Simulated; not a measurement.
## Geometry relaxation, with input and output: CH$_{3}$BCl$_{3}$F$_{3}$Sn (part 1 of 2)

CH$_{3}$BCl$_{3}$F$_{3}$Sn, computed with RKS PBE0-D4/def2-TZVP.

The geometry is a transition state displaced along its imaginary mode. The reaction was set up to form B1–C6 and F2–Sn5 and to break B1–F2 and Sn5–C6 (atoms counted from 1 in the order of the input); sticks are drawn by distance alone. Figures and captions count atoms from 1; the log counts them from 0 in places.

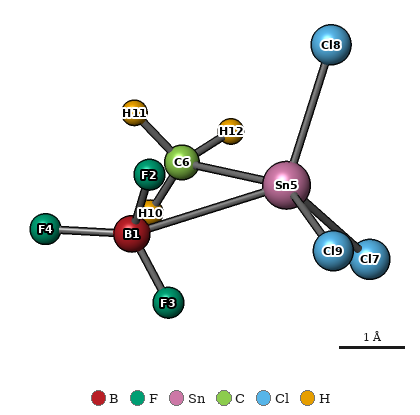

Fig. 1: The input geometry (ball-and-stick view, seen at a tilt; atoms are numbered from 1 in the order of the input). Sticks mark near contacts. Bond lengths as drawn: B–F 1.22 to 1.42 Å, B–Sn 2.56 Å, Cl–Sn 2.31 to 2.34 Å, C–H 1.10 to 1.13 Å and C–Sn 2.13 Å.

## Summary

| quantity | value |
| --- | --- |
| outcome | converged |
| total energy | −53305.2011 eV |
| mean-field energy | −53304.8375 eV |
| dispersion energy | −0.3636 eV |
| SCF solution under orbital rotations | stable |
| largest force (length of the vector) at the end | 0.004 eV/Å |
| dipole moment | 3.15 D |
| hardware | 4 CPU threads and a GPU, shared host |
| wall time | 1.9 min (CPU time 3.3 min) |
| peak memory | 1.1 GiB |

## The input
```yaml
crystal:
  periodic: [false, false, false]
  atoms:
    - {symbol: B, position_ang: [0.321647, -1.502391, -0.162102]}
    - {symbol: F, position_ang: [1.275562, -1.220404, 0.765190]}
    - {symbol: F, position_ang: [0.474686, -1.315088, -1.355596]}
    - {symbol: F, position_ang: [-0.519505, -2.570812, 0.243490]}
    - {symbol: Sn, position_ang: [0.637412, 1.038779, -0.221031]}
    - {symbol: C, position_ang: [-1.137556, 0.048743, 0.409060]}
    - {symbol: Cl, position_ang: [-0.392245, 2.270608, -1.921115]}
    - {symbol: Cl, position_ang: [1.012525, 2.303679, 1.679761]}
    - {symbol: Cl, position_ang: [2.760586, 0.823309, -1.123485]}
    - {symbol: H, position_ang: [-1.848978, -0.478474, -0.273523]}
    - {symbol: H, position_ang: [-1.070004, -0.466108, 1.409100]}
    - {symbol: H, position_ang: [-1.514230, 1.068160, 0.550152]}
basis:
  gaussian: {orbitals: def2-TZVP}
hamiltonian: {xc: pbe0, dispersion: d4}
relax: {f_tol: 0.005, max_steps: 200}
```

Run as:
```bash
dft run in.yaml --threads 4 --pin off --events-out ev --progress --plain --max-ram 66560MiB --backend cuda --devices 0, --max-vram 37GiB
```

## Log
```
Functional definition: PBE0
  name "PBE0"
  cite "Adamo & Barone, J. Chem. Phys. 110, 6158 (1999) doi:10.1063/1.478522"
  cite "Perdew, Burke & Ernzerhof, Phys. Rev. Lett. 77, 3865 (1996) doi:10.1103/PhysRevLett.77.3865"
  parent pbe
  parameter a = 0.25
  parameter kappa = 0.804
  parameter beta = 0.06672455060314922
  exchange = (1 - a)*pbe_x(kappa = kappa, mu = beta*pi^2/3) + a*exact_x
  correlation = pbe_c(beta = beta)
2214 factors; their error is unknown
mean field evaluation 1: about -53295.0670 eV, gradient 6.4e1 eV
mean field evaluation 2: about -53290.6934 eV, gradient 7.8e1 eV
mean field evaluation 4: about -53302.4053 eV, gradient 3.2e0 eV
mean field evaluation 8: about -53302.4282 eV, gradient 7.0e-2 eV
mean field evaluation 16: about -53302.6327 eV, gradient 3.1e-4 eV
mean field -53302.63267146 eV, -1958.8356208541 hartree, gradient 3.7e-5 eV, S^2 0.000000; 0 other end points of the search recorded, 0 dependent functions left out
the calculation of the forces begins
reference -53302.63271078 eV, -1958.8356222991 hartree; 57, 57 occupied and 277, 277 virtual orbitals, 2214 factors
relax step   1: F+E_penalty+E_count = -53303.04428473 eV  Δ(F+E_penalty+E_count) = +0.000e0 eV  max|allowed force component| = 7.298e0 eV/Å  Δτ_max = 0.0000 Å  (29 SCF iters, accepted)
these checks for a lower state are left out or cut short: starts, cluster_reference, orbital_swaps, neighbouring_geometries, increment
2214 factors; their error is unknown
mean field -53303.63062638 eV, -1958.8722950210 hartree, gradient 1.8e-5 eV, S^2 0.000000; 0 other end points of the search recorded, 0 dependent functions left out
[... from here on the field's lines of each further geometry are left out, up to the last ...]
relax step   2: F+E_penalty+E_count = -53304.03198015 eV  Δ(F+E_penalty+E_count) = -9.877e-1 eV  max|allowed force component| = 3.201e0 eV/Å  Δτ_max = 0.1939 Å  (36 SCF iters, accepted)
relax step   3: F+E_penalty+E_count = -53304.46222121 eV  Δ(F+E_penalty+E_count) = -4.302e-1 eV  max|allowed force component| = 1.057e0 eV/Å  Δτ_max = 0.1946 Å  (37 SCF iters, accepted)
relax step   4: F+E_penalty+E_count = -53304.66565685 eV  Δ(F+E_penalty+E_count) = -2.034e-1 eV  max|allowed force component| = 1.456e0 eV/Å  Δτ_max = 0.1995 Å  (32 SCF iters, accepted)
relax step   5: F+E_penalty+E_count = -53304.83758422 eV  Δ(F+E_penalty+E_count) = -1.719e-1 eV  max|allowed force component| = 1.530e0 eV/Å  Δτ_max = 0.1944 Å  (32 SCF iters, accepted)
relax step   6: F+E_penalty+E_count = -53304.94504392 eV  Δ(F+E_penalty+E_count) = -1.075e-1 eV  max|allowed force component| = 1.089e0 eV/Å  Δτ_max = 0.1936 Å  (30 SCF iters, accepted)
relax step   7: F+E_penalty+E_count = -53305.02224469 eV  Δ(F+E_penalty+E_count) = -7.720e-2 eV  max|allowed force component| = 4.570e-1 eV/Å  Δτ_max = 0.1998 Å  (31 SCF iters, accepted)
relax step   8: F+E_penalty+E_count = -53305.05057823 eV  Δ(F+E_penalty+E_count) = -2.833e-2 eV  max|allowed force component| = 2.101e-1 eV/Å  Δτ_max = 0.1820 Å  (31 SCF iters, accepted)
relax step   9: F+E_penalty+E_count = -53305.05952768 eV  Δ(F+E_penalty+E_count) = -8.949e-3 eV  max|allowed force component| = 1.485e-1 eV/Å  Δτ_max = 0.0792 Å  (32 SCF iters, accepted)
relax step  10: F+E_penalty+E_count = -53305.06486125 eV  Δ(F+E_penalty+E_count) = -5.334e-3 eV  max|allowed force component| = 7.605e-2 eV/Å  Δτ_max = 0.0967 Å  (32 SCF iters, accepted)
relax step  11: F+E_penalty+E_count = -53305.06632884 eV  Δ(F+E_penalty+E_count) = -1.468e-3 eV  max|allowed force component| = 7.302e-2 eV/Å  Δτ_max = 0.0761 Å  (30 SCF iters, accepted)
relax step  12: F+E_penalty+E_count = -53305.06603895 eV  Δ(F+E_penalty+E_count) = +2.899e-4 eV  max|allowed force component| = 4.293e-1 eV/Å  Δτ_max = 0.1949 Å  (30 SCF iters, rejected (line search))
relax step  13: F+E_penalty+E_count = -53305.06759989 eV  Δ(F+E_penalty+E_count) = -1.271e-3 eV  max|allowed force component| = 1.474e-1 eV/Å  Δτ_max = 0.0973 Å  (31 SCF iters, accepted)
relax step  14: F+E_penalty+E_count = -53305.07080237 eV  Δ(F+E_penalty+E_count) = -3.202e-3 eV  max|allowed force component| = 9.816e-2 eV/Å  Δτ_max = 0.0998 Å  (31 SCF iters, accepted)
relax step  15: F+E_penalty+E_count = -53305.07050554 eV  Δ(F+E_penalty+E_count) = +2.968e-4 eV  max|allowed force component| = 4.716e-1 eV/Å  Δτ_max = 0.1463 Å  (30 SCF iters, rejected (line search))
relax step  16: F+E_penalty+E_count = -53305.07326337 eV  Δ(F+E_penalty+E_count) = -2.461e-3 eV  max|allowed force component| = 1.160e-1 eV/Å  Δτ_max = 0.0731 Å  (31 SCF iters, accepted)
relax step  17: F+E_penalty+E_count = -53305.07552852 eV  Δ(F+E_penalty+E_count) = -2.265e-3 eV  max|allowed force component| = 1.607e-1 eV/Å  Δτ_max = 0.0734 Å  (31 SCF iters, accepted)
relax step  18: F+E_penalty+E_count = -53305.07808138 eV  Δ(F+E_penalty+E_count) = -2.553e-3 eV  max|allowed force component| = 3.369e-1 eV/Å  Δτ_max = 0.1117 Å  (31 SCF iters, accepted)
relax step  19: F+E_penalty+E_count = -53305.05600871 eV  Δ(F+E_penalty+E_count) = +2.207e-2 eV  max|allowed force component| = 7.527e-1 eV/Å  Δτ_max = 0.1646 Å  (36 SCF iters, rejected (line search))
relax step  20: F+E_penalty+E_count = -53305.08256573 eV  Δ(F+E_penalty+E_count) = -4.484e-3 eV  max|allowed force component| = 1.616e-1 eV/Å  Δτ_max = 0.0823 Å  (31 SCF iters, accepted)
relax step  21: F+E_penalty+E_count = -53305.08465185 eV  Δ(F+E_penalty+E_count) = -2.086e-3 eV  max|allowed force component| = 3.132e-1 eV/Å  Δτ_max = 0.0824 Å  (31 SCF iters, accepted)
relax step  22: F+E_penalty+E_count = -53305.08858187 eV  Δ(F+E_penalty+E_count) = -3.930e-3 eV  max|allowed force component| = 2.528e-1 eV/Å  Δτ_max = 0.1245 Å  (31 SCF iters, accepted)
relax step  23: F+E_penalty+E_count = -53305.09939918 eV  Δ(F+E_penalty+E_count) = -1.082e-2 eV  max|allowed force component| = 6.074e-2 eV/Å  Δτ_max = 0.1898 Å  (31 SCF iters, accepted)
relax step  24: F+E_penalty+E_count = -53305.10218199 eV  Δ(F+E_penalty+E_count) = -2.783e-3 eV  max|allowed force component| = 7.504e-2 eV/Å  Δτ_max = 0.0702 Å  (31 SCF iters, accepted)
relax step  25: F+E_penalty+E_count = -53305.09914359 eV  Δ(F+E_penalty+E_count) = +3.038e-3 eV  max|allowed force component| = 9.363e-1 eV/Å  Δτ_max = 0.1980 Å  (36 SCF iters, rejected (line search))
relax step  26: F+E_penalty+E_count = -53305.10722755 eV  Δ(F+E_penalty+E_count) = -5.046e-3 eV  max|allowed force component| = 6.774e-2 eV/Å  Δτ_max = 0.0990 Å  (31 SCF iters, accepted)
relax step  27: F+E_penalty+E_count = -53305.11152512 eV  Δ(F+E_penalty+E_count) = -4.298e-3 eV  max|allowed force component| = 2.547e-1 eV/Å  Δτ_max = 0.0997 Å  (31 SCF iters, accepted)
relax step  28: F+E_penalty+E_count = -53305.11256585 eV  Δ(F+E_penalty+E_count) = -1.041e-3 eV  max|allowed force component| = 6.500e-1 eV/Å  Δτ_max = 0.1463 Å  (30 SCF iters, accepted)
relax step  29: F+E_penalty+E_count = -53305.12994462 eV  Δ(F+E_penalty+E_count) = -1.738e-2 eV  max|allowed force component| = 1.213e-1 eV/Å  Δτ_max = 0.2000 Å  (37 SCF iters, accepted)
relax step  30: F+E_penalty+E_count = -53305.13418898 eV  Δ(F+E_penalty+E_count) = -4.244e-3 eV  max|allowed force component| = 4.791e-1 eV/Å  Δτ_max = 0.1788 Å  (30 SCF iters, accepted)
relax step  31: F+E_penalty+E_count = -53305.08865496 eV  Δ(F+E_penalty+E_count) = +4.553e-2 eV  max|allowed force component| = 1.223e0 eV/Å  Δτ_max = 0.1961 Å  (37 SCF iters, rejected (line search))
relax step  32: F+E_penalty+E_count = -53305.14253474 eV  Δ(F+E_penalty+E_count) = -8.346e-3 eV  max|allowed force component| = 5.136e-1 eV/Å  Δτ_max = 0.0959 Å  (31 SCF iters, accepted)
relax step  33: F+E_penalty+E_count = -53305.14824570 eV  Δ(F+E_penalty+E_count) = -5.711e-3 eV  max|allowed force component| = 5.087e-1 eV/Å  Δτ_max = 0.0943 Å  (31 SCF iters, accepted)
relax step  34: F+E_penalty+E_count = -53305.15660724 eV  Δ(F+E_penalty+E_count) = -8.362e-3 eV  max|allowed force component| = 5.439e-1 eV/Å  Δτ_max = 0.1444 Å  (31 SCF iters, accepted)
relax step  35: F+E_penalty+E_count = -53305.16494618 eV  Δ(F+E_penalty+E_count) = -8.339e-3 eV  max|allowed force component| = 3.612e-1 eV/Å  Δτ_max = 0.0694 Å  (32 SCF iters, accepted)
relax step  36: F+E_penalty+E_count = -53305.17956049 eV  Δ(F+E_penalty+E_count) = -1.461e-2 eV  max|allowed force component| = 5.188e-2 eV/Å  Δτ_max = 0.1737 Å  (30 SCF iters, accepted)
relax step  37: F+E_penalty+E_count = -53305.18390423 eV  Δ(F+E_penalty+E_count) = -4.344e-3 eV  max|allowed force component| = 6.036e-1 eV/Å  Δτ_max = 0.1953 Å  (31 SCF iters, accepted)
relax step  38: F+E_penalty+E_count = -53305.16310969 eV  Δ(F+E_penalty+E_count) = +2.079e-2 eV  max|allowed force component| = 8.819e-1 eV/Å  Δτ_max = 0.1946 Å  (30 SCF iters, rejected (line search))
relax step  39: F+E_penalty+E_count = -53305.19680419 eV  Δ(F+E_penalty+E_count) = -1.290e-2 eV  max|allowed force component| = 1.822e-1 eV/Å  Δτ_max = 0.0945 Å  (31 SCF iters, accepted)
relax step  40: F+E_penalty+E_count = -53305.19929469 eV  Δ(F+E_penalty+E_count) = -2.491e-3 eV  max|allowed force component| = 1.218e-1 eV/Å  Δτ_max = 0.0967 Å  (31 SCF iters, accepted)
relax step  41: F+E_penalty+E_count = -53305.20095715 eV  Δ(F+E_penalty+E_count) = -1.662e-3 eV  max|allowed force component| = 3.043e-2 eV/Å  Δτ_max = 0.0305 Å  (33 SCF iters, accepted)
relax step  42: F+E_penalty+E_count = -53305.20101993 eV  Δ(F+E_penalty+E_count) = -6.277e-5 eV  max|allowed force component| = 2.174e-2 eV/Å  Δτ_max = 0.0091 Å  (34 SCF iters, accepted)
relax step  43: F+E_penalty+E_count = -53305.20104067 eV  Δ(F+E_penalty+E_count) = -2.074e-5 eV  max|allowed force component| = 1.636e-2 eV/Å  Δτ_max = 0.0042 Å  (34 SCF iters, accepted)
relax step  44: F+E_penalty+E_count = -53305.20103764 eV  Δ(F+E_penalty+E_count) = +3.033e-6 eV  max|allowed force component| = 1.941e-2 eV/Å  Δτ_max = 0.0037 Å  (32 SCF iters, rejected (line search))
relax step  45: F+E_penalty+E_count = -53305.20105327 eV  Δ(F+E_penalty+E_count) = -1.261e-5 eV  max|allowed force component| = 8.476e-3 eV/Å  Δτ_max = 0.0018 Å  (23 SCF iters, accepted)
the calculation of the forces begins
reference -53304.83749317 eV, -1958.9166465575 hartree; 57, 57 occupied and 277, 277 virtual orbitals, 2214 factors
relax step  46: F+E_penalty+E_count = -53305.20105724 eV  Δ(F+E_penalty+E_count) = -3.963e-6 eV  max|allowed force component| = 3.314e-3 eV/Å  Δτ_max = 0.0019 Å  (23 SCF iters, accepted)
2214 factors; their error is unknown
mean field evaluation 352: about -53304.8375 eV, gradient 1.3e-3 eV
```

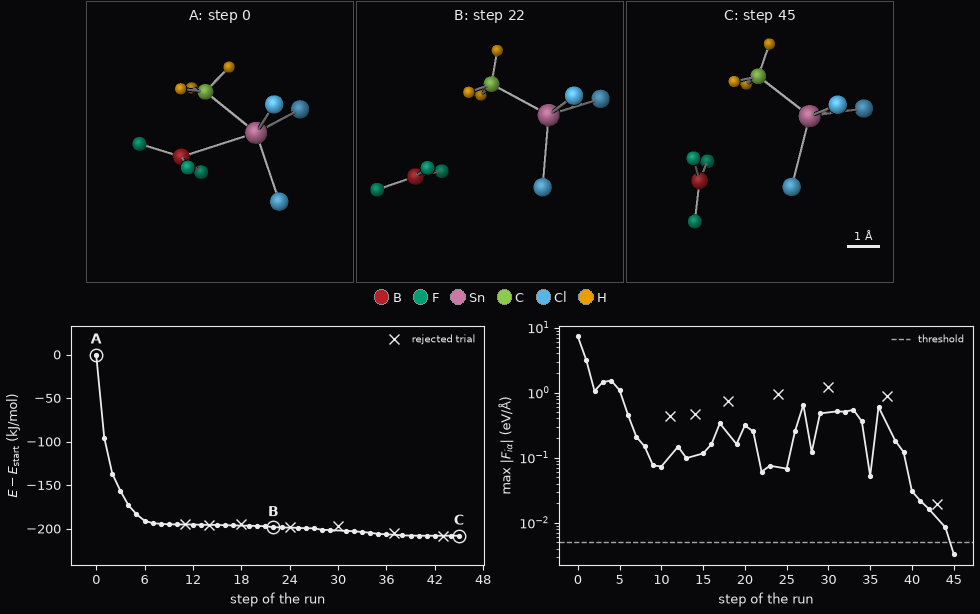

Fig. 2: Frames of the relaxation (ball-and-stick view, seen at a tilt) above the curves, on which the letters mark them (the first geometry is step 0 here and step 1 in the log).

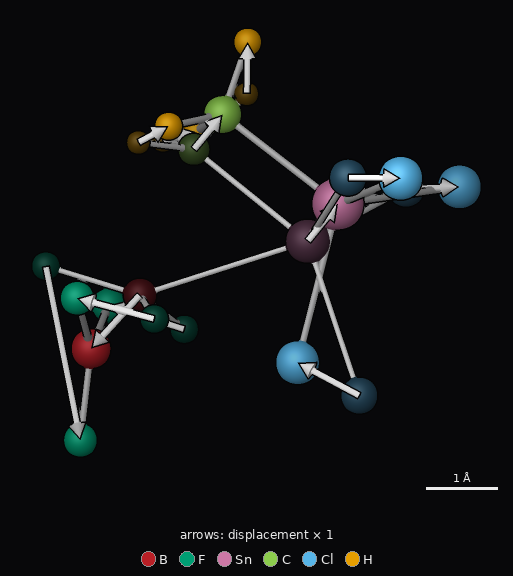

Fig. 3: Start (faint) and end (solid) with the displacements as white arrows, at true length (ball-and-stick view, seen at a tilt). The two geometries are laid on each other by the best rigid fit. After 45 geometry steps the energy has fallen by 208.1 kJ/mol. Largest force component: 7.3 eV/Å at the start, 0.0033 eV/Å at the end. The line search rejected the trial steps at points 11, 14, 18, 24, 30, 37, 43 (counted from 0) and went back. The largest move after the best rigid fit is that of F4, 2.53 Å. Largest moves by element: F 2.53 Å, B 1.03 Å, Cl 1.01 Å, H 0.74 Å, Sn 0.68 Å, C 0.65 Å. Distances before and after: B1–Sn5 2.561 → 4.113 Å, B1–F4 1.419 → 1.308 Å, B1–F3 1.218 → 1.316 Å, B1–F2 1.360 → 1.316 Å. Bonds break: B1–Sn5 (2.56 → 4.11 Å). Among the angles that change: C6–Sn5–Cl9 146.8° → 112.7°, Sn5–C6–H12 83.8° → 108.0°, C6–Sn5–Cl7 95.3° → 112.7°. (Atoms are counted from 1 in the order of the input.)

```
mean field -53304.83745121 eV, -1958.9166450155 hartree, gradient 1.4e-5 eV, S^2 0.000000; 1 other end points of the search recorded, 0 dependent functions left out
the calculation of the forces begins
reference -53304.83749317 eV, -1958.9166465575 hartree; 57, 57 occupied and 277, 277 virtual orbitals, 2214 factors
Total energy: -53305.20109920 eV, -1958.9300088324 hartree
Atom 0 at     0.594051    -2.488002    -0.189368 Å, force    -0.003314    -0.002020     0.001086 eV/Å
Atom 1 at     0.461982    -2.132799     1.071090 Å, force     0.001371     0.001088     0.001706 eV/Å
Atom 2 at    -0.361463    -2.185662    -1.042328 Å, force    -0.000177     0.000854    -0.002072 eV/Å
Atom 3 at     1.610747    -3.219873    -0.567136 Å, force     0.002231    -0.000085    -0.000595 eV/Å
Atom 4 at     0.426756     1.621742    -0.180739 Å, force    -0.000246     0.000465     0.000071 eV/Å
Atom 5 at    -1.357478     0.719781     0.498146 Å, force     0.000091     0.000599     0.000031 eV/Å
Atom 6 at     0.098895     2.960446    -2.030109 Å, force     0.000158     0.000265     0.000091 eV/Å
Atom 7 at     1.429245     2.934849     1.428633 Å, force     0.000117    -0.000062    -0.000138 eV/Å
Atom 8 at     2.035018     0.065050    -0.812053 Å, force     0.000114    -0.000269    -0.000204 eV/Å
Atom 9 at    -1.755746     0.099784    -0.302935 Å, force    -0.000179    -0.000503    -0.000336 eV/Å
Atom 10 at    -1.124747     0.111675     1.370348 Å, force    -0.000017    -0.000467     0.000344 eV/Å
Atom 11 at    -2.057361     1.513010     0.756352 Å, force    -0.000150     0.000135     0.000017 eV/Å
Dipole moment:    -0.591409    -0.173070     0.223989 e Å
```

## Trajectory as extended XYZ (Å, eV, eV/Å), 18 of the 46 frames kept, from step=1 to step=46
```
12
Properties=species:S:1:pos:R:3:forces:R:3 step=1 energy=-53303.04429
B     0.3216   -1.5024   -0.1621   -2.2871  -4.9403   7.2976
F     1.2756   -1.2204    0.7652   -0.0344  -0.0048  -0.4746
F     0.4747   -1.3151   -1.3556    0.9725   0.7831  -6.1899
F    -0.5195   -2.5708    0.2435    1.4814   2.1250  -0.8405
Sn    0.6374    1.0388   -0.2210    0.8040   2.0496  -0.5515
C    -1.1376    0.0487    0.4091   -0.8857  -0.9092   0.8456
Cl   -0.3922    2.2706   -1.9211    0.1062  -0.0253   0.1735
Cl    1.0125    2.3037    1.6798   -0.0311  -0.0301  -0.0758
Cl    2.7606    0.8233   -1.1235   -0.2608  -0.0989   0.1535
H    -1.8490   -0.4785   -0.2735    0.8092   0.5128   0.3727
H    -1.0700   -0.4661    1.4091   -0.1598   0.7171  -0.9878
H    -1.5142    1.0682    0.5502   -0.5144  -0.1790   0.2773
```

Hardware: one NVIDIA H100 GPU, with 4 threads of AMD EPYC 7R13. The machine and GPU were shared, and the program was a development build.
